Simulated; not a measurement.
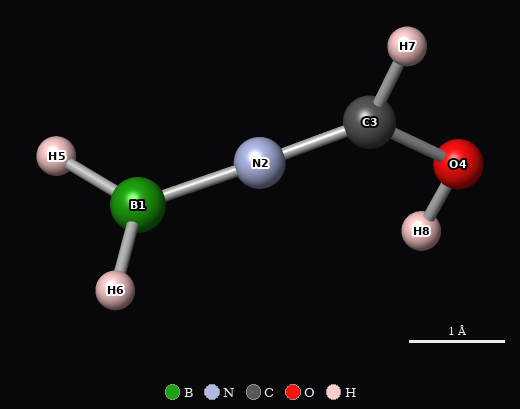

The structure (ball-and-stick view, seen at an oblique angle; atoms are numbered from 1 in the order of the input).

# Single-point calculation of CH₄BNO

CH₄BNO, SMILES BN=CO, computed with RHF-MP2, frozen core/def2-QZVPP.

The geometry comes from this level: PBE0-D4/def2-TZVP.

### The input
```yaml
crystal:
  periodic: [false, false, false]
  atoms:
    - {symbol: B, position_ang: [-0.582237, 1.273247, -0.641977]}
    - {symbol: N, position_ang: [0.112429, 0.256233, -0.061743]}
    - {symbol: C, position_ang: [0.775945, -0.644229, 0.468087]}
    - {symbol: O, position_ang: [0.331219, -1.883697, 0.736975]}
    - {symbol: H, position_ang: [-0.565286, 1.387344, -1.835195]}
    - {symbol: H, position_ang: [-1.205321, 2.026739, 0.051633]}
    - {symbol: H, position_ang: [1.813556, -0.530503, 0.781371]}
    - {symbol: H, position_ang: [-0.588104, -1.942333, 0.445148]}
basis:
  gaussian: {orbitals: "def2-QZVPP.json"}
correlation: {method: mp2}
```

Run as:
```bash
dft run in.yaml --threads 2 --pin off --events-out ev --progress --plain --max-ram 4352MiB
```

### Output
```
Functional definition: HF
  name "HF"
  cite "Fock, Z. Phys. 61, 126 (1930) doi:10.1007/BF01340294"
  parent pbe
  exchange = exact_x
  correlation = 0
2121 factors; integrals over basis functions are off by at most 9.8e-4 eV
mean field evaluation 1: about -5283.4192 eV, gradient 4.0e1 eV
mean field evaluation 2: about -5283.4203 eV, gradient 4.0e1 eV
mean field evaluation 4: about -5286.8216 eV, gradient 3.9e0 eV
mean field evaluation 8: about -5286.8772 eV, gradient 3.9e-1 eV
mean field -5286.87850323 eV, -194.2892014189 hartree, gradient 3.0e-6 eV, S^2 0.000000; 0 other end points of the search recorded, 0 dependent functions left out
4 core orbitals not correlated: weight in the atoms' cores, before any rotation towards them, 1.000 or more for the frozen orbitals, at most 0.000 for the correlated occupied ones
reference -5286.87850323 eV, -194.2892014189 hartree; 11, 11 occupied and 333, 333 virtual orbitals, 2121 factors
second order -20.37189401 eV of doubles, -0.00000000 eV of singles
Total energy: -5307.25039724 eV, -195.0378547152 hartree
```

### Results in brief

| quantity | value |
| --- | --- |
| outcome | converged |
| total energy | −5307.2504 eV |
| mean-field energy | −5286.8785 eV |
| SCF solution under orbital rotations | stable |
| hardware | 2 threads of Arm Neoverse N1, 23 GiB of memory available, shared host |
| wall time | 22 s (CPU time 43 s) |
| peak memory | 1.3 GiB |
